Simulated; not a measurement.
# C2H8ClInO: trial inputs and their diagnosis

3 inputs were typed for C2H8ClInO. Each is run as it stands; the log then has to tell whether the result can be used.

Computed with an electronic-structure code, Gaussian basis. Level: the settings change from run to run.

### 1 The geometry

The structure was relaxed beforehand with PBE0-D4 in a triple-zeta def2 set. In takes a core potential in def2 sets; no spin-orbit term is included.

SMILES `[CH3][In-]([CH3])([OH2+])[Cl]`, 13 atoms, charge 0, spin multiplicity 1.

Atoms are counted from 1 here; the program's logs count them from 0.

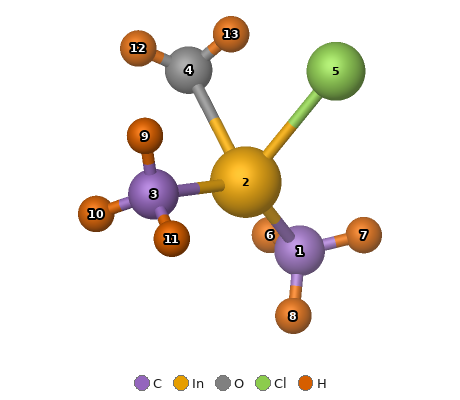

The structure; carbon purple, indium amber, oxygen grey, chlorine green, hydrogen orange; atoms are numbered from 1 in the order of the file.

### 2 Input 1

File in.yaml:

```yaml
crystal:
  periodic: [false, false, false]
  atoms:
    - {symbol: D, position_ang: [-2.032577, 0.521117, -0.803103]}
    - {symbol: In, position_ang: [-0.000032, -0.016824, -0.433785]}
    - {symbol: C, position_ang: [1.181537, -1.758961, -0.046440]}
    - {symbol: O, position_ang: [0.416166, 1.174980, 1.625034]}
    - {symbol: Cl, position_ang: [1.462318, 1.779764, -1.188577]}
    - {symbol: H, position_ang: [-2.494170, 0.825205, 0.137687]}
    - {symbol: H, position_ang: [-2.056136, 1.361168, -1.496792]}
    - {symbol: H, position_ang: [-2.599120, -0.311321, -1.220889]}
    - {symbol: H, position_ang: [2.200130, -1.454577, 0.195263]}
    - {symbol: H, position_ang: [0.767446, -2.340845, 0.778514]}
    - {symbol: H, position_ang: [1.212834, -2.395158, -0.932117]}
    - {symbol: H, position_ang: [1.009005, 0.747779, 2.251052]}
    - {symbol: H, position_ang: [0.953098, 1.832874, 1.148955]}
basis:
  gaussian: {orbitals: def2-TZVP}
magnetization: {spin_polarized: true, initial_magnetization: 2}
hamiltonian: {xc: {name: wB97M-V}}
output: {forces: true}
```

On the command line:

```
$ dft run in.yaml --threads 4 --pin off --events-out ev --progress --plain --max-ram 11315MiB
```

The log of the run:

```text
Error: YAML parse error: error: line 4 column 16: `D` is not an element symbol (H … Og, case-exact)
 --> <input>:4:16
  |
2 |   periodic: [false, false, false]
3 |   atoms:
4 |     - {symbol: D, position_ang: [-2.032577, 0.521117, -0.803103]}
  |                ^ `D` is not an element symbol (H … Og, case-exact)
5 |     - {symbol: In, position_ang: [-0.000032, -0.016824, -0.433785]}
6 |     - {symbol: C, position_ang: [1.181537, -1.758961, -0.046440]}
  |
```

It took 0.05 s on 4 threads of Arm Neoverse V2, shared host.

Diagnosis: Refused before any calculation. An element symbol is wrong. It also asks for charge 0 and multiplicity 3, another species or state than the molecule above. Fix: correct the symbol, and set charge and spin to those of the species named.

### 3 Input 2

File in.yaml:

```yaml
crystal:
  periodic: [false, false, false]
  atoms:
    - {symbol: C, position_ang: [-2.032577, 0.521117, -0.803103]}
    - {symbol: In, position_ang: [-0.000032, -0.016824, -0.433785]}
    - {symbol: C, position_ang: [1.181537, -1.758961, -0.046440]}
    - {symbol: O, position_ang: [0.416166, 1.174980, 1.625034]}
    - {symbol: Cl, position_ang: [1.462318, 1.779764, -1.188577]}
    - {symbol: H, position_ang: [-2.494170, 0.825205, 0.137687]}
    - {symbol: H, position_ang: [-2.056136, 1.361168, -1.496792]}
    - {symbol: H, position_ang: [-2.599120, -0.311321, -1.220889]}
    - {symbol: H, position_ang: [2.200130, -1.454577, 0.195263]}
    - {symbol: H, position_ang: [0.767446, -2.340845, 0.778514]}
    - {symbol: H, position_ang: [1.212834, -2.395158, -0.932117]}
    - {symbol: H, position_ang: [1.009005, 0.747779, 2.251052]}
    - {symbol: H, position_ang: [0.953098, 1.832874, 1.148955]}
basis:
  gaussian: {orbitals: def2-SVP}
hamiltonian: {xc: {name: PBE0}, dispersion: rvv10}
output: {forces: true}
```

Launched as before.

The log of the run:

```text
Error: inconsistent input (hamiltonian.dispersion, hamiltonian.xc): `dispersion: rvv10` has no transferable b for PBE exchange — Sabatini et al. (2013) fitted b=6.3 to rPW86, and the PBE refits of Peng & Perdew (2017) are task-dependent (b=6.6 S22 / b=10.0 layered). Use `xc: {exchange: rpw86, correlation: pbe}` for the original rVV10 or `xc: r2scan` for the r²SCAN+rVV10 pairing
```

Wall time 0.05 s (4 threads of Arm Neoverse V2, shared host).

Diagnosis: The program refused the input. The dispersion term doesn't go with the functional. Fix: leave the dispersion key out, or pick one that has parameters for this functional.

### 4 Input 3

File in.yaml:

```yaml
crystal:
  periodic: [false, false, false]
  atoms:
    - {symbol: C, position_ang: [-2.032577, 0.521117, -0.803103]}
    - {symbol: In, position_ang: [-0.000032, -0.016824, -0.433785]}
    - {symbol: C, position_ang: [1.181537, -1.758961, -0.046440]}
    - {symbol: O, position_ang: [0.416166, 1.174980, 1.625034]}
    - {symbol: Cl, position_ang: [1.462318, 1.779764, -1.188577]}
    - {symbol: H, position_ang: [-2.494170, 0.825205, 0.137687]}
    - {symbol: H, position_ang: [-2.056136, 1.361168, -1.496792]}
    - {symbol: H, position_ang: [-2.599120, -0.311321, -1.220889]}
    - {symbol: H, position_ang: [2.200130, -1.454577, 0.195263]}
    - {symbol: H, position_ang: [0.767446, -2.340845, 0.778514]}
    - {symbol: H, position_ang: [1.212834, -2.395158, -0.932117]}
    - {symbol: H, position_ang: [1.009005, 0.747779, 2.251052]}
    - {symbol: H, position_ang: [0.953098, 1.832874, 1.148955]}
basis:
  gaussian: {orbitals: def2-mTZVP, nuclear_model: gaussian}
total_charge: -2
hamiltonian: {xc: {name: wB97}}
```

Launched as before.

The log of the run, shortened:

```text
Functional definition: wB97
  name "wB97"
  cite "Chai & Head-Gordon, J. Chem. Phys. 128, 084106 (2008) doi:10.1063/1.2834918"
  cite "Becke, J. Chem. Phys. 107, 8554 (1997) doi:10.1063/1.475007"
[...]
  # The coefficients of nought are those of the uniform gas.
[...]
      + integral(e_c_pw_opposite_spin*poly(b97_u_opposite, 1, cos1, cos2, cos3, cos4))
1465 factors; their error is unknown
524 factors; integrals over basis functions are off by at most 1.9e-5 eV
[...]
mean field -21945.51736549 eV, -806.4828879759 hartree, gradient 7.9e-6 eV, S^2 0.000000; 10 other end points of the search recorded, 0 dependent functions left out
reference -21945.51735024 eV, -806.4828874154 hartree; 34, 34 occupied and 110, 110 virtual orbitals, 1465 factors
Total energy: -21945.51735024 eV, -806.4828874154 hartree
```

Run time: 26 s. Hardware: 4 threads of Arm Neoverse V2, shared host; peak memory 0.54 GiB.

What is wrong: The run converged, but a converged run isn't a right one. The charge is far from anything that the molecule holds. It asks for charge -2; the species has 0. Its energy belongs to another ion. Fix: type the charge that the molecule really has.

### 5 How the tries ended

```tsv
input	level	ended	cause	time
1	wB97M-V/def2-TZVP	refused	an element symbol is wrong	0.05 s
2	PBE0/def2-SVP	refused	the dispersion term doesn't go with the functional	0.05 s
3	wB97/def2-mTZVP	converged	the charge is far from anything that the molecule holds	26 s
```

2 refused, 1 converged. A refusal costs next to no computing time. The dangerous case is the input that converges on a wrong geometry, charge, spin, basis or grid: often only a look at the input shows it.
